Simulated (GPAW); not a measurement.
**A GW chain in GPAW: GeSe (Pnma)**

Aim: the G0W0 gap of GeSe (Pnma) on PBE, step by step.

Main program and level: GPAW 26.7.0; PBE and many-body steps on it, plane waves.

The database entry behind the starting cell differs from later determinations by our own check (about 0.3 % short), so it need not match the best structure at ambient conditions.

## 1. The starting structure

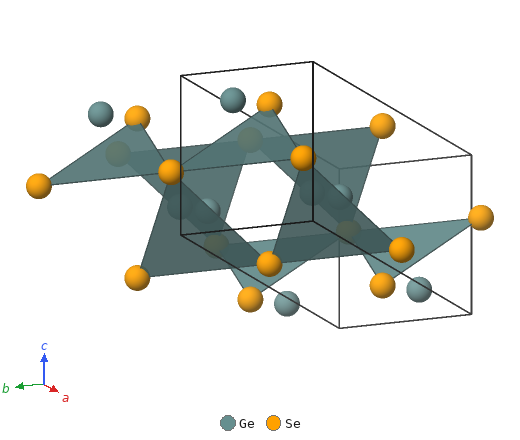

The starting structure, seen from a free direction (germanium teal, selenium orange). 1×2×1 cells are drawn. Some periodic images of atoms are drawn too.

The cell and positions come from the Crystallography Open Database and are kept as given unless a step says otherwise.

## 2. Ground state

This step: GPAW 26.7.0; DFT, PBE, plane waves, PAW.

The ground-state density comes first.

Input file run.py:

```python
import json
import numpy as np
from gpaw.mpi import world
from ase import Atoms
from gpaw import GPAW, PW, FermiDirac

atoms = Atoms(['Ge', 'Ge', 'Ge', 'Ge', 'Se', 'Se', 'Se', 'Se'],
    cell=[[10.7900000000, 0.0000000000, 0.0000000000],
      [0.0000000000, 3.8200000000, 0.0000000000],
      [0.0000000000, 0.0000000000, 4.3800000000]],
    scaled_positions=[[0.1210000000, 0.7500000000, 0.8940000000],
      [0.6210000000, 0.7500000000, 0.6060000000],
      [0.3790000000, 0.2500000000, 0.3940000000],
      [0.8790000000, 0.2500000000, 0.1060000000],
      [0.8520000000, 0.7500000000, 0.4970000000],
      [0.3520000000, 0.7500000000, 0.0030000000],
      [0.6480000000, 0.2500000000, 0.9970000000],
      [0.1480000000, 0.2500000000, 0.5030000000]],
    pbc=(True, True, True))
calc = GPAW(mode=PW(450),
    xc='PBE',
    kpts={'size': (2, 6, 6), 'gamma': True},
    occupations=FermiDirac(0.001),
    nbands=-10,
    convergence={'density': 1e-6, 'bands': -3},
    maxiter=100,
    txt='gs.txt')
atoms.calc = calc
res = {'energy': atoms.get_potential_energy()}
kpts = calc.get_ibz_k_points()
res['kpts'] = kpts
res['eigenvalues'] = [calc.get_eigenvalues(kpt=k) for k in range(len(kpts))]
res['n_electrons'] = calc.get_number_of_electrons()
calc.write('gs.gpw')

if world.rank == 0:
    with open('result.json', 'w') as f:
        json.dump(res, f, default=lambda x: x.tolist())
```

Run with:

```
mpirun -n 8 gpaw python run.py
```

Numbers of over 12 decimals in the logs are rounded to 6 here.

Output:

```text
__  _  _
 | _ |_)|_||  |
 |__||  | ||/\| - 26.7.0

Input parameters:
  mode=PW(ecut=450.000000),
  convergence={'density': 1e-06, 'bands': -3},
  kpts=MonkhorstPack(size=(2, 6, 6), gamma=True),
  maxiter=100,
  nbands=-10,
  occupations=Occupations(name='fermi-dirac', width=0.001, fixmagmom=False),
  xc=XC(name='PBE')
  [... matrices ...]
Diagonalizing LCAO Hamiltonian
Converting LCAO to pw mode
   .--------------------------.
  /|  Ge                      |
 * |               Se         |
 | |                      Se  |
 | | Se                       |
 | .--------Ge----------------.
 |/                      Ge  /
 *--------------------------*

Atoms  # Å, Bohr magnetons
|   | symbol |        x |        y |        z |    initial magnetic moments |
| 0 |     Ge | 1.305590 | 2.865000 | 3.915720 | ( 0.0000,  0.0000,  0.0000) |
| 1 |     Ge | 6.700590 | 2.865000 | 2.654280 | ( 0.0000,  0.0000,  0.0000) |
| 2 |     Ge | 4.089410 | 0.955000 | 1.725720 | ( 0.0000,  0.0000,  0.0000) |
| 3 |     Ge | 9.484410 | 0.955000 | 0.464280 | ( 0.0000,  0.0000,  0.0000) |
| 4 |     Se | 9.193080 | 2.865000 | 2.176860 | ( 0.0000,  0.0000,  0.0000) |
| 5 |     Se | 3.798080 | 2.865000 | 0.013140 | ( 0.0000,  0.0000,  0.0000) |
| 6 |     Se | 6.991920 | 0.955000 | 4.366860 | ( 0.0000,  0.0000,  0.0000) |
| 7 |     Se | 1.596920 | 0.955000 | 2.203140 | ( 0.0000,  0.0000,  0.0000) |

Unit cell  # Å
| periodic |         x |        y |        z |   lengths |    angles |
|      yes | 10.790000 | 0.000000 | 0.000000 | 10.790000 | 90.000000 |
|      yes |  0.000000 | 3.820000 | 0.000000 |  3.820000 | 90.000000 |
|      yes |  0.000000 | 0.000000 | 4.380000 |  4.380000 | 90.000000 |

Number of symmetries: 2
Symmetry operations  # r_c * U_cc + t_c -> r_c
|   | kind |            matrix            |
| 0 |  E   |  1, 0, 0,  0, 1, 0,  0, 0, 1 |
| 1 |  i   | -1, 0, 0,  0,-1, 0,  0, 0,-1 |

BZ-sampling:
  Number of BZ points: 72
  Number of IBZ points: 40

  Monkhorst-Pack size: [2, 6, 6]
  Monkhorst-Pack shift: [0.25, 0.083333, 0.083333]

K-points  # in reciprocal-cell coordinates
|     |                                coordinates |     weight |
|   0 | (  0.00000000,   0.00000000,   0.00000000) | 0.01388889 |
|   1 | (  0.00000000,   0.00000000,   0.16666667) | 0.02777778 |
|   2 | (  0.00000000,   0.00000000,   0.33333333) | 0.02777778 |
|   3 | (  0.00000000,   0.00000000,   0.50000000) | 0.01388889 |
|   4 | (  0.00000000,   0.16666667,  -0.33333333) | 0.02777778 |
|   5 | (  0.00000000,   0.16666667,  -0.16666667) | 0.02777778 |
|   6 | (  0.00000000,   0.16666667,   0.00000000) | 0.02777778 |
|   7 | (  0.00000000,   0.16666667,   0.16666667) | 0.02777778 |
|   8 | (  0.00000000,   0.16666667,   0.33333333) | 0.02777778 |
|   9 | (  0.00000000,   0.16666667,   0.50000000) | 0.02777778 |
| ... |                                            |            |
|  39 | (  0.50000000,   0.50000000,   0.50000000) | 0.01388889 |

Plane wave coefficients: 3940
Cutoff: 450.000000 eV

Spin-components: 1 (collinear spins)
Bands:           30
Projectors:      40
Spin-degeneracy: 2
Datatype:        complex128

  Storage: CPU
  Wave functions: 75_321_600 bytes (9_415_200 per core)
  Projectors: 67_789_440 bytes (8_473_680 per core)
  [... matrices ...]
Parallelization:
  kpt:    8
  domain: 1
  band:   1

Density:
  Valence electrons: 40.0
  Components: 1
  Grid points: [54 20 24]
  Charge: 0.0  # |e|

Potential:
  Grid points: [54 20 24]

species:
  Ge:
    name:    Germanium
    Z:       32.0
    valence: 4
    core:    28
    charge:  0.0  # [|e|]
    compensation charges:
      type: gauss
      rc: 0.32  # [Å]
      lmax: 2
    cutoffs:
      filter: 1.77  # [Å]
      core: 3.42  # [Å]
    projectors
    | kind |    occ | energy [eV] | rcut [Å] |
    |   4s |  2.000 |     -11.726 |    1.005 |
    |   4p |  2.000 |      -3.896 |    1.005 |
    |    s |        |      15.485 |    1.005 |
    |    p |        |      23.315 |    1.005 |
    |    d |        |       0.000 |    1.005 |

    Using partial waves for Ge as LCAO basis

  Se:
    name:    Selenium
    Z:       34.0
    valence: 6
    core:    28
    charge:  0.0  # [|e|]
    compensation charges:
      type: gauss
      rc: 0.27  # [Å]
      lmax: 2
    cutoffs:
      filter: 1.77  # [Å]
      core: 2.67  # [Å]
    projectors
    | kind |    occ | energy [eV] | rcut [Å] |
    |   4s |  2.000 |     -17.277 |    0.847 |
    |   4p |  4.000 |      -6.512 |    1.005 |
    |    s |        |       9.935 |    0.847 |
    |    p |        |      20.699 |    1.005 |
    |    d |        |       0.000 |    0.847 |

    Using partial waves for Se as LCAO basis

Reference energy: -492804.679932  # eV

eigensolver:
  PPCG
  Converge bands: -3
  niter=2

density mixing:
  MSR1-Mixer
  Pratt-step length: 0.05
  Maximum mixing coefficient: 0.75
  Old densities: 10
  SVD Regularization: 0.005
  Good broyden scale: 1.0
  Trust region scale: 1.0
  Backstep threshold: 4.0
  History deletion threshold: 6.0
  Fourier metric: weight=20.0, sigma=0.015

occupation numbers:
  Fermi-Dirac:
    width: 0.0010  # eV

poisson solver:
  ecut: 3600.000000  # eV

xc functional:
  name: PBE with 2 nearest neighbor stencil

Initialization done in: 2.675 s

convergence criteria:
- Maximum integral of absolute [dens]ity change: 1e-06 electrons / valence electron
- Maximum [total energy] change in last 3 cyles: 0.0005 eV / valence electron
- Maximum integral of absolute [eigenst]ate change: 4e-08 eV^2 / valence electron
maximum number of iterations: 100

SCF iterations
|iter     |     time |      energy | eigst |  dens |
|iter:   1|  |  -33.990334 | +0.03 |       |
|iter:   2|  |  -33.931255 | -1.51 | -1.11 |
|iter:   3|  |  -33.700128 | -2.02 | -1.14 |
|iter:   4|  |  -33.696212 | -2.97 | -1.69 |
|iter:   5|  |  -33.695908c| -3.90 | -2.37 |
|iter:   6|  |  -33.696299c| -3.90 | -2.80 |
|iter:   7|  |  -33.695836c| -4.23 | -2.87 |
|iter:   8|  |  -33.695845c| -5.71 | -3.42 |
|iter:   9|  |  -33.695846c| -6.77 | -3.93 |
|iter:  10|  |  -33.695846c| -7.24 | -4.89 |
|iter:  11|  |  -33.695846c| -7.88c| -5.36 |
|iter:  12|  |  -33.695846c| -8.36c| -5.80 |
|iter:  13|  |  -33.695846c| -9.14c| -6.38c|

Converged in 13 steps
SCF loop duration: 12.087 s (0.930 s/step)
Energy contributions relative to reference atoms: (reference = -492804.679932)
  [... matrices ...]
Energy contributions:
  Kinetic:          66.020214
  Coulomb:         -63.840095
  Zero:             -0.203211
  External:          0.000000
  Xc:              -35.672755
  Entropy:          -0.000000
  Spinorbit:         0.000000
  ----------------------------
  Free energy:     -33.695846
  Extrapolated:    -33.695846

dipole moment: (0.001499, 0.000531, 0.000608)  # |e|*Ang

Fermi level: 6.642
Eigenvalues  # (at kpt = [0.000, 0.000, 0.000])
| band index |      eig [eV] | occ [0-2] |
|          0 |        -8.516 |     2.000 |
|        ... |               |           |
|         12 |         2.700 |     2.000 |
|         13 |         3.160 |     2.000 |
|         14 |         4.069 |     2.000 |
|         15 |         4.250 |     2.000 |
|         16 |         4.783 |     2.000 |
|         17 |         5.030 |     2.000 |
|         18 |         5.306 |     2.000 |
|         19 |         6.042 |     2.000 |
|         20 |         6.763 |     0.000 |
[...]
|         24 |         9.175 |     0.000 |
|         25 |         9.588 |     0.000 |
|         26 |         9.609 |     0.000 |
|         27 |        10.396 |     0.000 |
|        ... |               |           |
|         29 |        11.530 |     0.000 |

Gap: 0.625 eV
Transition (v -> c):
  (s=0, k=2, n=19, [0.00, 0.00, 0.33]) -> (s=0, k=0, n=20, [0.00, 0.00, 0.00])
Direct/indirect transitions are different
Direct gap: 0.720 eV
Transition at: (s=0, k=0, n=19, [0.00, 0.00, 0.00])
# Writing to gs.gpw (mode='')
  [... matrices ...]
```

Wall time 17 s (8 MPI ranks of Intel Xeon Platinum 8259CL at 2.50GHz (Skylake/Cascade Lake), shared host); peak memory 1.6 GiB; 2.2 min of CPU time.

This step gave:

- total energy: -33.70 eV
- gap: 0.6254 eV
- k of the valence top: 0, 0, 0.3333
- k of the conduction bottom: 0, 0, 0
- least direct gap: 0.7203 eV

The gap is indirect, with the least direct gap 0.09 eV higher.

## 3. Empty states on the mesh, 2×4×4 mesh, 419 bands

The sums over transitions need many empty states on a uniform mesh; this step solves for them.

Input file run.py:

```python
import json
import numpy as np
from gpaw.mpi import world
from gpaw import GPAW

calc = GPAW('gs.gpw').fixed_density(kpts={'size': (2, 4, 4), 'gamma': True},
    parallel={'domain': 1, 'band': 1},
    txt='nscf.txt')
calc.diagonalize_full_hamiltonian(nbands=419)
calc.write('full.gpw', mode='all')
res = {}
kpts = calc.get_ibz_k_points()
res['kpts'] = kpts
res['eigenvalues'] = [calc.get_eigenvalues(kpt=k) for k in range(len(kpts))]
res['n_electrons'] = calc.get_number_of_electrons()

if world.rank == 0:
    with open('result.json', 'w') as f:
        json.dump(res, f, default=lambda x: x.tolist())
```

Run with:

```
mpirun -n 8 gpaw python run.py
```

Output:

```text
Diagonalizing LCAO Hamiltonian
Converting LCAO to pw mode
convergence criteria:
- Maximum integral of absolute [eigenst]ate change: 4e-08 eV^2 / valence electron
maximum number of iterations: 100

SCF iterations
|iter     |     time |      energy | eigst |  dens |
|iter:   1|  |             | +0.04 |       |
|iter:   2|  |             | -1.54 |       |
|iter:   3|  |             | -2.45 |       |
[...]
|iter:  11|  |             | -6.74 |       |
|iter:  12|  |             | -7.21 |       |
|iter:  13|  |             | -7.54c|       |
SCF steps: 13
  __  _  _
 | _ |_)|_||  |
 |__||  | ||/\| - 26.7.0

Input parameters:
  mode=PW(ecut=450.000000),
  convergence={'density': 1e-06, 'bands': -3},
  gpts=array([54, 20, 24]),
  kpts=MonkhorstPack(size=(2, 4, 4), gamma=True),
  maxiter=100,
  nbands=30,
  occupations=Occupations(name='fermi-dirac', width=0.001, fixmagmom=False),
  parallel={'domain': 1, 'band': 1},
  xc=XC(name='PBE')
Matrix size: 3923x3923
# Writing to full.gpw (mode='all')
  [... matrices ...]

timing:  # [seconds]
  Total: 123.505  # ━━━━━━━━━━━━━━━━━━━━━━━━━━━━━━━━━━━━━━━━━━━━━━━━━━━━━━━━━
```

It took 2.2 min on 8 MPI ranks; peak memory 11 GiB.

This step gave:

- gap: 0.7203 eV
- k of the valence top: 0, 0, 0
- k of the conduction bottom: 0, 0, 0
- least direct gap: 0.7203 eV
- k points computed: 20
- lowest point of the top converged band, above the valence top: 87.1071 eV

On this mesh the gap is 0.720 eV. The earlier step found 0.625 eV, so this mesh misses an edge.

## 4. Screening and self-energy, 2×4×4 mesh, 190 bands, screening to 60 eV

G0W0 replaces the xc potential by the self-energy, built once from these orbitals. Only a window of levels is corrected, while the sums run over the empty bands that the input names.

This step: G0W0 on PBE, plane waves, PAW.

Input file run.py:

```python
import json
import numpy as np
from gpaw.mpi import world
from gpaw.response.g0w0 import G0W0

gw = G0W0('full.gpw',
    filename='gw',
    kpts=[0],
    bands=(18, 22),
    ecut=60,
    nbands=190,
    integrate_gamma='WS',
    ppa=True)
gw.calculate()
res = {mode: {k: v for k, v in r.items() if k != 'sigma_eskwn'}
       for mode, r in gw.all_results.items()}

if world.rank == 0:
    with open('result.json', 'w') as f:
        json.dump(res, f, default=lambda x: x.tolist())
```

Run with:

```
mpirun -n 8 gpaw python run.py
```

Output:

```text
Using integrator: PointIntegrator
FrequencyGridDescriptor(from 0.000+0.000j to 0.000+27.211j eV, 2 points)
Nonperiodic BCs:  [False False False]
Using integrator: PointIntegrator
FrequencyGridDescriptor(from 0.000+0.000j to 0.000+27.211j eV, 2 points)
Nonperiodic BCs:  [False False False]
  ___  _ _ _
 |   || | | |
 | | || | | |
 |__ ||_____|
 |___|

BZ k-points: Symmetries present (total): 2

  [... matrices ...]
32 k-points: 2 x 4 x 4 Monkhorst-Pack grid + [1/4,1/8,1/8]
20 k-points in the irreducible part of the Brillouin zone
       k-points in crystal coordinates                weights
   0:     0.00000000    0.00000000    0.00000000          1/32
   1:     0.00000000    0.00000000    0.25000000          2/32
   2:     0.00000000    0.00000000    0.50000000          1/32
   3:     0.00000000    0.25000000   -0.25000000          2/32
   4:     0.00000000    0.25000000    0.00000000          2/32
   5:     0.00000000    0.25000000    0.25000000          2/32
   6:     0.00000000    0.25000000    0.50000000          2/32
   7:     0.00000000    0.50000000    0.00000000          1/32
   8:     0.00000000    0.50000000    0.25000000          2/32
   9:     0.00000000    0.50000000    0.50000000          1/32
          ...
  19:     0.50000000    0.50000000    0.50000000          1/32

Distributing spins, k-points and bands (1 x 1 x 4) over 8 processes
Number of blocks: 1

Quasi particle states:
k-points (IBZ indices): [0]
Band range: (18, 22)
  [... matrices ...]
Computational parameters:
Plane wave cut-off: 60 eV
Number of bands: 190
Coulomb cutoff: None
Broadening: 0.1 eV

fxc modes: GW
Kernel: RPA
Using Godby-Needs plasmon-pole approximation:
  Fitting energy: i*E0, E0 = 1.000 Hartree
Summing all q:

Calculating screened Coulomb potential
No Coulomb truncation
FrequencyGridDescriptor(from 0.000+0.000j to 0.000+27.211j eV, 2 points)
Removing empty qpoint cache files...

Calculating chi0 body with:
    Ground state adapter containing:
    Number of spins: 1
    Number of kpoints: 32
    Number of irreducible kpoints: 20
    Number of completely occupied states: 20
    Number of partially occupied states: 20
    Occupied states memory: 7.91015625 M / cpu

    Linear response parametrization:
    q_c: [0.0, 0.0, 0.0]
    Number of frequency points: 2
    Planewave cutoff: 60.0
    Number of bands: 190
    Number of planewaves: 189
    Broadening (eta): 1e-06
    comm.size: 8
    kncomm.size: 8
    blockcomm.size: 1

    Memory estimate of potentially large arrays:
        chi0_wGG: 1.090118 M / cpu
Integrating chi0 body.

Symmetries of q_c:
    Direct symmetries (Uq -> q): 2
    Indirect symmetries (TUq -> q): 0
In total 2 allowed symmetries.

  [... matrices ...]
20 groups of equivalent kpoints. 37.5% reduction.

Integral kind: response function
Integrating chi0 head and wings.

Symmetries of q_c:
    Direct symmetries (Uq -> q): 2
    Indirect symmetries (TUq -> q): 0
In total 2 allowed symmetries.

  [... matrices ...]
20 groups of equivalent kpoints. 37.5% reduction.

Integral kind: response function wings

Calculating chi0 body with:
    Ground state adapter containing:
    Number of spins: 1
    Number of kpoints: 32
    Number of irreducible kpoints: 20
    Number of completely occupied states: 20
    Number of partially occupied states: 20
    Occupied states memory: 7.91015625 M / cpu

    Linear response parametrization:
[... the further q-points ...]

Results:
f:      Occupation numbers
eps:     KS-eigenvalues [eV]
vxc:     KS vxc [eV]
exx:     Exact exchange [eV]
sigma:   Self-energies [eV]
dsigma:  Self-energy derivatives
Z:       Renormalization factors
qp:      QP-energies [eV]

k-point 0 (0): (0.000, 0.000, 0.000)                GW
band       f     eps     vxc     exx   sigma  dsigma       Z      qp
                                                                   GW
  18   1.000   5.306 -14.302 -16.187   1.794  -0.287   0.777   5.236
  19   1.000   6.042 -15.063 -16.396   1.415  -0.280   0.781   6.106
  20   0.000   6.763 -12.058  -8.660  -3.030  -0.261   0.793   7.055
  21   0.000   8.770 -11.814  -7.857  -3.647  -0.264   0.791   9.015
```

It took 2.4 min on 8 MPI ranks; peak memory 3.2 GiB; 19 min of CPU time.

Numbers from this step:

```
G0W0 gap on the points computed              : 0.9491 eV
least direct G0W0 gap on the computed points : 0.9491 eV
Z at the valence top                         : 0.7813
Z at the conduction bottom                   : 0.7928
starting gap on the mesh                     : 0.7203 eV
k of the valence top                         : 0, 0, 0
k of the conduction bottom                   : 0, 0, 0
```

The gap on the mesh goes from 0.72 eV to 0.95 eV, a correction of +0.23 eV. The start differs from the 0.63 eV found before because the two sample other k points.

Limits: finite bands, cutoff and mesh; no spin-orbit coupling; coarse k mesh. v1 is the top filled band, c1 the lowest empty one. Levels before and after the correction, in eV, zero at the valence-band top of each column:

|  | conduction bottom | valence top |
| --- | --- | --- |
| Kohn-Sham | 0.72 | 0.00 |
| G0W0 | 0.95 | 0.00 |

|  | level | energy (eV) |
| --- | --- | --- |
| Kohn-Sham | Γ v2 | -0.736 |
| Kohn-Sham | Γ v1 | 0.000 |
| Kohn-Sham | Γ c1 | 0.720 |
| Kohn-Sham | Γ c2 | 2.727 |
| G0W0 | Γ v2 | -0.870 |
| G0W0 | Γ v1 | 0.000 |
| G0W0 | Γ c1 | 0.949 |
| G0W0 | Γ c2 | 2.909 |

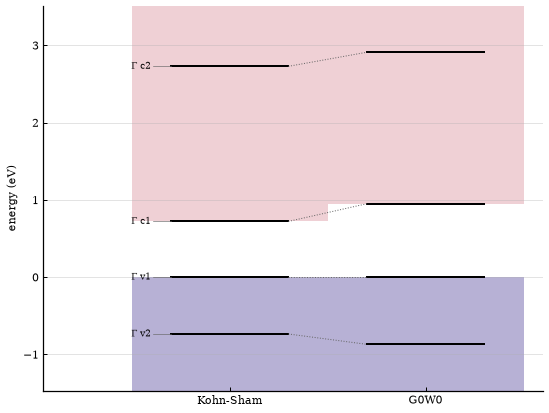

Levels before and after the correction. Shaded: valence and conduction bands.

## 5. Where the time went

Times are wall times on 8 MPI ranks of Intel Xeon Platinum 8259CL at 2.50GHz (Skylake/Cascade Lake), shared host, good to a factor of about two.

| step | time | share | memory (GiB) |
| --- | --- | --- | --- |
| ground state | 17 s | 6 % | 1.6 |
| empty states on the mesh | 2.2 min | 45 % | 11 |
| screening and self-energy | 2.4 min | 49 % | 3.2 |

## 6. What came out

- PBE gap: 0.63 eV, indirect
- G0W0 gap on the mesh: 0.95 eV
- G0W0 gap over the zone (rigid shift): 0.85 eV
- GW settings: 2×4×4 mesh, 190 bands, screening to 60 eV, Godby-Needs plasmon pole
- known limits: not at the basis limit; no spin-orbit coupling; coarse k mesh

**Reading.** G0W0 moves the gap on the mesh from 0.72 eV to 0.95 eV (+0.23 eV), with Z of 0.78 and 0.79 at the edges. The mesh misses the band edges by 0.09 eV in all; a rigid shift gives 0.85 eV for the zone. Only 1 of the mesh's irreducible points was corrected, so a valley elsewhere could overtake. Bands and cutoff are finite, so the gap is not at the basis limit. The miss can reach some tenths of an eV and take either sign; the mesh is an error of its own. These stock PAW sets were not made for GW; the filled d or f shell of Ge and Se lies in the frozen core, which bears on start and correction. In the G0W0 run levels were corrected at 1 k point alone, so a gap called «on the mesh» is the least over those, and an edge elsewhere would be missed. A denser mesh or path gives a starting gap of 0.63 eV: the GW mesh misses a band edge, so its gaps are not the fundamental one. The 2×4×4 mesh is coarse for this cell, which bears on the long-range parts of exchange and screening. The many-body steps are scalar-relativistic: spin-orbit coupling is not in them.

[Paths, hosts, dates, memory and timing lines, banners, echoed tables and standing remarks are left out of the program output.]

[Logs are printed without paths, hosts, clocks, repeated set-up lines and the standing remarks that a program may print on its own settings, such as how far it seeks lower states.]

[Runs of the session that timed out or met a known fault of the program may be left out.]

[Hosts, paths, dates, database ids (printed as entryN), source tags and the programs' standing remarks are cut or masked in the printed files.]
